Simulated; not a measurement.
# AlGe (doublet): from Hartree-Fock to the top rungs at distance Ge1–Al2 = 1.989 Å, cc-pVDZ

Aim: climb from Hartree-Fock through coupled cluster and multireference methods for AlGe (doublet) at one geometry and basis, and see what each rung misses.

Method: cc-pVDZ, core rule «outside noble gas», up to 19 orbitals frozen; program: unnamed code, Gaussian basis.

The runs, in order: UHF; CCSD(T) on ROHF; CCSD(T) on UHF; BCCD(T) on ROHF; CISD as a restricted active space (open shells left free, so some higher excitations enter); CCSDT(Q) on ROHF; CCSDT(Q) on UHF; CASSCF and MRCISD+Q, 3 electrons in 3 orbitals; CASSCF and NEVPT2, 3 electrons in 3 orbitals; CASSCF and MRCISD+Q, 7 electrons in 8 orbitals; CASSCF and NEVPT2, 7 electrons in 8 orbitals; Full CI; Full CI in the symmetry of the determinant.

34 further runs of the same task are left out: 4 for a known fault of the program, 24 that didn't finish, 6 set aside as unsound or not needed. Runs told in other sessions of the task aren't counted.

### Step 1. The geometry

The geometry derives from a PBE0/def2-TZVP stationary point (not a proven minimum). One bond is set to the value named and the two fragments are kept rigid. No spin-orbit coupling is included. The filled d shell of Ge may be among the frozen orbitals whatever the setting's name suggests.

2 atoms, charge 0, spin multiplicity 2.

Atoms are counted from 1 here; the program's logs count them from 0.

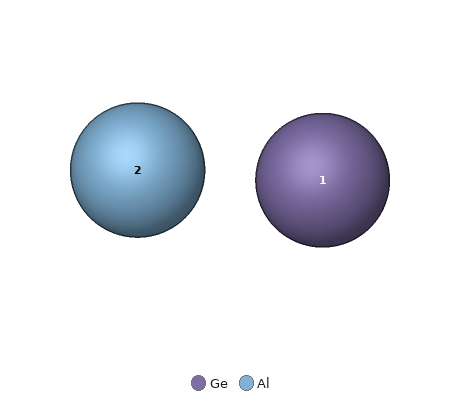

The geometry (germanium purple, aluminium light blue); atoms are numbered from 1 in the order of the file.

Coordinates:

```
Ge    0.00000    0.00000    0.00000
Al    0.00000    0.00000    1.98900
```

In the tables R marks a restricted open-shell determinant and U an unrestricted one; 'pair' is the active space of 3 electrons in 3 orbitals; 'valence' is the active space of 7 electrons in 8 orbitals; energies count from the table's Hartree-Fock row.

### Step 2. UHF

in.yaml reads:

```yaml
crystal:
  periodic: [false, false, false]
  atoms:
    - {symbol: Ge, position_ang: [0.000000, 0.000000, 0.000000]}
    - {symbol: Al, position_ang: [0.000000, 0.000000, 1.989000]}
basis:
  gaussian: {orbitals: cc-pVDZ}
magnetization: {spin_polarized: true, initial_magnetization: 1}
hamiltonian: {xc: hf}
output: {orbitals: {seedname: orbitals}}
```

On the command line:

```
dft run in.yaml --threads 1 --pin off --events-out ev --progress --plain --max-ram 2393MiB
```

What it wrote:

```text
Functional definition: HF
  name "HF"
  cite "Fock, Z. Phys. 61, 126 (1930) doi:10.1007/BF01340294"
  parent pbe
  exchange = exact_x
  correlation = 0
511 factors; integrals over basis functions are off by at most 9.9e-4 eV
mean field evaluation 1: about -63051.4863 eV, gradient 5.1e0 eV
mean field evaluation 2: about -63051.5283 eV, gradient 5.1e0 eV
mean field evaluation 4: about -63051.8689 eV, gradient 8.2e-1 eV
mean field evaluation 8: about -63051.8713 eV, gradient 1.6e-1 eV
mean field evaluation 16: about -63052.3019 eV, gradient 1.3e-5 eV
mean field evaluation 32: about -63052.3019 eV, gradient 2.0e-2 eV
mean field evaluation 64: about -63052.7357 eV, gradient 6.0e-2 eV
mean field evaluation 96: about -63052.7308 eV, gradient 1.9e-1 eV
mean field evaluation 128: about -63047.9181 eV, gradient 8.3e0 eV
mean field evaluation 160: about -63052.7253 eV, gradient 4.1e-1 eV
mean field evaluation 192: about -63051.2601 eV, gradient 1.4e0 eV
mean field evaluation 224: about -63052.6049 eV, gradient 4.1e-1 eV
mean field evaluation 256: about -63052.2869 eV, gradient 1.6e0 eV
mean field evaluation 288: about -63052.4813 eV, gradient 6.3e-1 eV
mean field evaluation 320: about -63052.7361 eV, gradient 1.1e-1 eV
mean field evaluation 352: about -63052.6612 eV, gradient 1.7e-1 eV
mean field evaluation 384: about -63051.8600 eV, gradient 4.7e-1 eV
mean field evaluation 416: about -63051.8707 eV, gradient 5.1e-5 eV
mean field evaluation 448: about -63052.6867 eV, gradient 3.2e-1 eV
mean field -63052.73768480 eV, -2317.1453712359 hartree, gradient 6.5e-7 eV, S^2 1.810721; 10 other end points of the search recorded, 0 dependent functions left out
reference -63052.73768480 eV, -2317.1453712359 hartree; 23, 22 occupied and 22, 23 virtual orbitals, 511 factors
Total energy: -63052.73768480 eV, -2317.1453712359 hartree
```

Run time: 6.5 s. Hardware: 1 thread of Arm Neoverse V1, shared host.

From the report: ⟨S²⟩ of the determinant 1.811 (pure doublet: 0.75). The determinant of HF (⟨S²⟩ 1.81) is far from a pure spin state, so its energy mixes those of several spin states; that is harmless only where they are near-degenerate.

### Step 3. CCSD(T) on ROHF

in.yaml reads:

```yaml
crystal:
  periodic: [false, false, false]
  atoms:
    - {symbol: Ge, position_ang: [0.000000, 0.000000, 0.000000]}
    - {symbol: Al, position_ang: [0.000000, 0.000000, 1.989000]}
basis:
  gaussian: {orbitals: cc-pVDZ}
magnetization: {spin_polarized: false, initial_magnetization: 1}
correlation: {method: ccsd_t, electrons: outside_noble_gas}
```

Same command.

What it wrote (excerpt; [...] marks lines left out):

```text
Functional definition: HF
  name "HF"
  cite "Fock, Z. Phys. 61, 126 (1930) doi:10.1007/BF01340294"
  parent pbe
[...]
511 factors; integrals over basis functions are off by at most 9.9e-4 eV
[...]
mean field -63051.80598313 eV, -2317.1111318310 hartree, gradient 6.6e-6 eV, S^2 0.750000; 15 other end points of the search recorded, 0 dependent functions left out
[...]
determinant -63051.80598313 eV, -2317.1111318310 hartree, with singles and doubles -63055.88092871 eV, -2317.2608833188 hartree
determinant -63051.36240909 eV, -2317.0948307858 hartree, with singles and doubles -63055.02991949 eV, -2317.2296093068 hartree
determinant -63050.61184385 eV, -2317.0672480220 hartree, with singles and doubles -63054.10782397 eV, -2317.1957229214 hartree
determinant -63049.04777173 eV, -2317.0097694314 hartree, with singles and doubles -63053.19822623 eV, -2317.1622958213 hartree
unrestricted determinant -63052.73768480 eV, -2317.1453712359 hartree, S^2 1.8107
19 core orbitals not correlated: weight in the atoms' cores, before any rotation towards them, 0.999 or more for the frozen orbitals, at most 0.000 for the correlated occupied ones
reference -63051.80598313 eV, -2317.1111318310 hartree; 4, 3 occupied and 22, 23 virtual orbitals, 511 factors
second order -3.43419657 eV of doubles, -0.04200546 eV of singles
cycle   1  -4.07473032 eV  change    2.2e-4 eV  update   1.7e-3
[...]
cycle   9  -4.07523995 eV  change   -6.0e-7 eV  update   6.3e-6
perturbative correction -0.25914998 eV, -0.0095235861 hartree
Total energy: -63056.14037306 eV, -2317.2704177228 hartree
```

It took 15 s on 1 thread of Arm Neoverse V1, shared host.

From the report: correlation -4.3344 eV; T1 0.032; largest double amplitude 0.18.

### Step 4. CCSD(T) on UHF

Changes to in.yaml since step 3:

```diff
@@ -7,3 +7,3 @@
   gaussian: {orbitals: cc-pVDZ}
-magnetization: {spin_polarized: false, initial_magnetization: 1}
+magnetization: {spin_polarized: true, initial_magnetization: 1}
 correlation: {method: ccsd_t, electrons: outside_noble_gas}
```

The command is unchanged.

What it wrote (excerpt; [...] marks lines left out):

```text
Functional definition: HF
  name "HF"
  cite "Fock, Z. Phys. 61, 126 (1930) doi:10.1007/BF01340294"
  parent pbe
[...]
511 factors; integrals over basis functions are off by at most 9.9e-4 eV
[...]
mean field -63052.73768480 eV, -2317.1453712359 hartree, gradient 4.7e-9 eV, S^2 1.810721; 20 other end points of the search recorded, 0 dependent functions left out
determinant -63052.73768480 eV, -2317.1453712359 hartree, with singles and doubles -63055.77770308 eV, -2317.2570898470 hartree
determinant -63052.49868229 eV, -2317.1365880556 hartree, with singles and doubles -63055.68556828 eV, -2317.2537039556 hartree
determinant -63052.30193601 eV, -2317.1293577633 hartree, with singles and doubles -63055.80540639 eV, -2317.2581079249 hartree
determinant -63051.87073990 eV, -2317.1135115985 hartree, with singles and doubles -63055.88230075 eV, -2317.2609337403 hartree
[...]
determinant -63052.73768480 eV, -2317.1453712359 hartree, with singles and doubles -63055.78729956 eV, -2317.2574425113 hartree
determinant -63052.49868229 eV, -2317.1365880556 hartree, with singles and doubles -63055.69880425 eV, -2317.2541903686 hartree
determinant -63052.30193601 eV, -2317.1293577633 hartree, with singles and doubles -63055.83596915 eV, -2317.2592310854 hartree
determinant -63051.87073990 eV, -2317.1135115985 hartree, with singles and doubles -63055.88355114 eV, -2317.2609796914 hartree
[...]
19 core orbitals not correlated: weight in the atoms' cores, before any rotation towards them, 0.999 or more for the frozen orbitals, at most 0.000 for the correlated occupied ones
reference -63051.87073990 eV, -2317.1135115985 hartree; 4, 3 occupied and 22, 23 virtual orbitals, 511 factors
second order -3.38224458 eV of doubles, -0.00000000 eV of singles
cycle   1  -4.01281241 eV  change   -1.2e-6 eV  update   2.7e-6
perturbative correction -0.25735211 eV, -0.0094575155 hartree
Total energy: -63056.14090443 eV, -2317.2704372502 hartree
```

It took 24 s on 1 thread of Arm Neoverse V1, shared host.

From the report: ⟨S²⟩ of the determinant 0.768 (pure doublet: 0.75); correlation -4.2702 eV; T1 0.036; largest double amplitude 0.18.

### Step 5. BCCD(T) on ROHF

in.yaml reads:

```yaml
crystal:
  periodic: [false, false, false]
  atoms:
    - {symbol: Ge, position_ang: [0.000000, 0.000000, 0.000000]}
    - {symbol: Al, position_ang: [0.000000, 0.000000, 1.989000]}
basis:
  gaussian: {orbitals: cc-pVDZ}
magnetization: {spin_polarized: false, initial_magnetization: 1}
correlation: {method: bccd_t, electrons: outside_noble_gas}
```

Same command.

What it wrote (excerpt; [...] marks lines left out):

```text
Functional definition: HF
  name "HF"
  cite "Fock, Z. Phys. 61, 126 (1930) doi:10.1007/BF01340294"
  parent pbe
[...]
511 factors; integrals over basis functions are off by at most 9.9e-4 eV
[...]
mean field -63051.80598313 eV, -2317.1111318310 hartree, gradient 6.6e-6 eV, S^2 0.750000; 15 other end points of the search recorded, 0 dependent functions left out
[...]
determinant -63051.80598313 eV, -2317.1111318310 hartree, with singles and doubles -63055.88092871 eV, -2317.2608833188 hartree
determinant -63051.36240909 eV, -2317.0948307858 hartree, with singles and doubles -63055.02991949 eV, -2317.2296093068 hartree
determinant -63050.61184385 eV, -2317.0672480220 hartree, with singles and doubles -63054.10782397 eV, -2317.1957229214 hartree
determinant -63049.04777173 eV, -2317.0097694314 hartree, with singles and doubles -63053.19822623 eV, -2317.1622958213 hartree
unrestricted determinant -63052.73768480 eV, -2317.1453712359 hartree, S^2 1.8107
19 core orbitals not correlated: weight in the atoms' cores, before any rotation towards them, 0.999 or more for the frozen orbitals, at most 0.000 for the correlated occupied ones
reference -63051.80598313 eV, -2317.1111318310 hartree; 4, 3 occupied and 22, 23 virtual orbitals, 511 factors
second order -3.43419657 eV of doubles, -0.04200546 eV of singles
cycle   1  -4.05159794 eV  change    2.3e-2 eV  update   1.4e-2
[...]
cycle  13  -4.05402636 eV  change   -1.0e-6 eV  update   3.3e-6
perturbative correction -0.27604052 eV, -0.0101443021 hartree
Total energy: -63056.13605001 eV, -2317.2702588539 hartree
```

Wall time 14 s (1 thread of Arm Neoverse V1, shared host).

From the report: correlation -4.3301 eV; largest double amplitude 0.17.

### Step 6. CISD as a restricted active space (open shells left free, so some higher excitations enter)

Changes to in.yaml since step 5:

```diff
@@ -8,2 +8,2 @@
 magnetization: {spin_polarized: false, initial_magnetization: 1}
-correlation: {method: bccd_t, electrons: outside_noble_gas}
+correlation: {active_space: {ras: {orbitals: [3, 1, 22], electrons: 7, max_holes: 2, max_particles: 2}, fixed_orbitals: true}}
```

Same command.

What it wrote (excerpt; [...] marks lines left out):

```text
Functional definition: HF
  name "HF"
  cite "Fock, Z. Phys. 61, 126 (1930) doi:10.1007/BF01340294"
  parent pbe
[...]
511 factors; integrals over basis functions are off by at most 9.9e-4 eV
[...]
mean field -63051.80598313 eV, -2317.1111318310 hartree, gradient 6.6e-6 eV, S^2 0.750000; 14 other end points of the search recorded, 0 dependent functions left out
reference -63051.80598313 eV, -2317.1111318310 hartree; 23, 22 occupied and 22, 23 virtual orbitals, 511 factors
state -63055.59372635 eV, -2317.2503288267 hartree
Total energy: -63055.59372635 eV, -2317.2503288267 hartree
```

It took 4.2 s on 1 thread of Arm Neoverse V1, shared host.

From the report: 3,204 determinants.

### Step 7. CCSDT(Q) on ROHF

Changes to in.yaml since step 6:

```diff
@@ -8,2 +8,2 @@
 magnetization: {spin_polarized: false, initial_magnetization: 1}
-correlation: {active_space: {ras: {orbitals: [3, 1, 22], electrons: 7, max_holes: 2, max_particles: 2}, fixed_orbitals: true}}
+correlation: {method: ccsdt_q, electrons: outside_noble_gas}
```

Same command.

What it wrote (excerpt; [...] marks lines left out):

```text
Functional definition: HF
  name "HF"
  cite "Fock, Z. Phys. 61, 126 (1930) doi:10.1007/BF01340294"
  parent pbe
[...]
850 factors; integrals over basis functions are off by at most 9.0e-8 eV
[...]
mean field -63051.80603885 eV, -2317.1111338785 hartree, gradient 2.6e-6 eV, S^2 0.750000; 16 other end points of the search recorded, 0 dependent functions left out
[...]
determinant -63051.80603885 eV, -2317.1111338785 hartree, with singles and doubles -63055.88098895 eV, -2317.2608855326 hartree
determinant -63051.36245866 eV, -2317.0948326072 hartree, with singles and doubles -63055.02997840 eV, -2317.2296114718 hartree
determinant -63050.61188721 eV, -2317.0672496153 hartree, with singles and doubles -63054.10788679 eV, -2317.1957252303 hartree
determinant -63049.04783170 eV, -2317.0097716354 hartree, with singles and doubles -63053.19829684 eV, -2317.1622984160 hartree
unrestricted determinant -63052.73773991 eV, -2317.1453732612 hartree, S^2 1.8107
19 core orbitals not correlated: weight in the atoms' cores, before any rotation towards them, 0.999 or more for the frozen orbitals, at most 0.000 for the correlated occupied ones
reference -63051.80603885 eV, -2317.1111338785 hartree; 4, 3 occupied and 22, 23 virtual orbitals, 850 factors
second order -3.43420950 eV of doubles, -0.04200552 eV of singles
cycle   1  -3.80997937 eV  change   -3.3e-1 eV  update   1.1e-1
[...]
cycle  23  -4.37018539 eV  change   -3.2e-7 eV  update   3.1e-7
perturbative correction -0.02491034 eV, -0.0009154382 hartree
Total energy: -63056.20113458 eV, -2317.2726506677 hartree
```

Run time: 22 s. Hardware: 1 thread of Arm Neoverse V1, shared host.

From the report: correlation -4.3951 eV; T1 0.032; largest double amplitude 0.20.

### Step 8. CCSDT(Q) on UHF

Changes to in.yaml since step 7:

```diff
@@ -7,3 +7,3 @@
   gaussian: {orbitals: cc-pVDZ}
-magnetization: {spin_polarized: false, initial_magnetization: 1}
+magnetization: {spin_polarized: true, initial_magnetization: 1}
 correlation: {method: ccsdt_q, electrons: outside_noble_gas}
```

Same command.

What it wrote (excerpt; [...] marks lines left out):

```text
Functional definition: HF
  name "HF"
  cite "Fock, Z. Phys. 61, 126 (1930) doi:10.1007/BF01340294"
  parent pbe
[...]
850 factors; integrals over basis functions are off by at most 9.0e-8 eV
[...]
mean field -63052.73773991 eV, -2317.1453732612 hartree, gradient 3.1e-9 eV, S^2 1.810722; 21 other end points of the search recorded, 0 dependent functions left out
determinant -63052.73773991 eV, -2317.1453732612 hartree, with singles and doubles -63055.77776334 eV, -2317.2570920615 hartree
determinant -63052.49873701 eV, -2317.1365900666 hartree, with singles and doubles -63055.68562876 eV, -2317.2537061782 hartree
determinant -63052.30199321 eV, -2317.1293598652 hartree, with singles and doubles -63055.80546460 eV, -2317.2581100640 hartree
determinant -63051.87079583 eV, -2317.1135136536 hartree, with singles and doubles -63055.88236122 eV, -2317.2609359627 hartree
[...]
determinant -63052.49873701 eV, -2317.1365900666 hartree, with singles and doubles -63055.69886520 eV, -2317.2541926081 hartree
determinant -63052.30199321 eV, -2317.1293598652 hartree, with singles and doubles -63055.83602976 eV, -2317.2592333128 hartree
determinant -63051.87079583 eV, -2317.1135136536 hartree, with singles and doubles -63055.88361170 eV, -2317.2609819169 hartree
19 core orbitals not correlated: weight in the atoms' cores, before any rotation towards them, 0.999 or more for the frozen orbitals, at most 0.000 for the correlated occupied ones
reference -63051.87079583 eV, -2317.1135136536 hartree; 4, 3 occupied and 22, 23 virtual orbitals, 850 factors
second order -3.38225753 eV of doubles, -0.00000000 eV of singles
cycle   1  -3.72610119 eV  change   -3.4e-1 eV  update   1.1e-1
[...]
cycle  23  -4.30712675 eV  change   -1.7e-7 eV  update   4.0e-7
perturbative correction -0.02682461 eV, -0.0009857864 hartree
Total energy: -63056.20474719 eV, -2317.2727834286 hartree
```

Wall time 44 s (1 thread of Arm Neoverse V1, shared host).

From the report: ⟨S²⟩ of the determinant 0.768 (pure doublet: 0.75); correlation -4.3340 eV; T1 0.036; largest double amplitude 0.20.

### Step 9. CASSCF and MRCISD+Q, 3 electrons in 3 orbitals

in.yaml reads:

```yaml
crystal:
  periodic: [false, false, false]
  atoms:
    - {symbol: Ge, position_ang: [0.000000, 0.000000, 0.000000]}
    - {symbol: Al, position_ang: [0.000000, 0.000000, 1.989000]}
basis:
  gaussian: {orbitals: cc-pVDZ}
magnetization: {spin_polarized: false, initial_magnetization: 1}
correlation: {method: fic_mrcisd_q, electrons: outside_noble_gas, active_space: {window: {electrons: 3, orbitals: 3}}}
```

Launched as before.

What it wrote (excerpt; [...] marks lines left out):

```text
Functional definition: HF
  name "HF"
  cite "Fock, Z. Phys. 61, 126 (1930) doi:10.1007/BF01340294"
  parent pbe
[...]
511 factors; integrals over basis functions are off by at most 9.9e-4 eV
[...]
mean field -63051.80598313 eV, -2317.1111318310 hartree, gradient 6.6e-6 eV, S^2 0.750000; 14 other end points of the search recorded, 0 dependent functions left out
reference -63051.80598313 eV, -2317.1111318310 hartree; 23, 22 occupied and 22, 23 virtual orbitals, 511 factors
state -63052.56005210 eV, -2317.1388433544 hartree
contracted CI cycle   1: correlation 0.00000000 eV, 0.0000000000 hartree, residual 1.03e1 eV
contracted CI cycle   2: correlation -3.01641154 eV, -0.1108510795 hartree, residual 2.06e0 eV
contracted CI cycle   3: correlation -3.15848829 eV, -0.1160723037 hartree, residual 6.65e-1 eV
contracted CI cycle   4: correlation -3.17472021 eV, -0.1166688159 hartree, residual 2.56e-1 eV
contracted CI cycle   5: correlation -3.17733445 eV, -0.1167648873 hartree, residual 1.23e-1 eV
contracted CI cycle   6: correlation -3.17812761 eV, -0.1167940355 hartree, residual 8.05e-2 eV
contracted CI cycle   7: correlation -3.17846823 eV, -0.1168065532 hartree, residual 4.74e-2 eV
contracted CI cycle   8: correlation -3.17855869 eV, -0.1168098773 hartree, residual 1.94e-2 eV
contracted CI cycle   9: correlation -3.17857235 eV, -0.1168103793 hartree, residual 7.09e-3 eV
contracted CI cycle  10: correlation -3.17857425 eV, -0.1168104491 hartree, residual 2.68e-3 eV
contracted CI cycle  11: correlation -3.17857452 eV, -0.1168104592 hartree, residual 1.02e-3 eV
state -63052.56005210 eV, -2317.1388433544 hartree; corrected -63056.12435547 eV, -2317.2698290874 hartree
Total energy: -63056.12435547 eV, -2317.2698290874 hartree
```

It took 8.5 s on 1 thread of Arm Neoverse V1, shared host.

From the report: 5 determinants; active occupations 1.82, 1.00, 0.18.

### Step 10. CASSCF and NEVPT2, 3 electrons in 3 orbitals

Changes to in.yaml since step 9:

```diff
@@ -8,2 +8,2 @@
 magnetization: {spin_polarized: false, initial_magnetization: 1}
-correlation: {method: fic_mrcisd_q, electrons: outside_noble_gas, active_space: {window: {electrons: 3, orbitals: 3}}}
+correlation: {method: sc_nevpt2, electrons: outside_noble_gas, active_space: {window: {electrons: 3, orbitals: 3}}}
```

Launched as before.

What it wrote (excerpt; [...] marks lines left out):

```text
Functional definition: HF
  name "HF"
  cite "Fock, Z. Phys. 61, 126 (1930) doi:10.1007/BF01340294"
  parent pbe
[...]
511 factors; integrals over basis functions are off by at most 9.9e-4 eV
[...]
mean field -63051.80598313 eV, -2317.1111318310 hartree, gradient 6.6e-6 eV, S^2 0.750000; 14 other end points of the search recorded, 0 dependent functions left out
reference -63051.80598313 eV, -2317.1111318310 hartree; 23, 22 occupied and 22, 23 virtual orbitals, 511 factors
state -63052.56005210 eV, -2317.1388433544 hartree
state -63052.56005210 eV, -2317.1388433544 hartree; corrected -63055.35270269 eV, -2317.2414713706 hartree
Total energy: -63055.35270269 eV, -2317.2414713706 hartree
```

Wall time 8 s (1 thread of Arm Neoverse V1, shared host).

From the report: 5 determinants; active occupations 1.82, 1.00, 0.18.

(Part 1 of 2 ends here.)
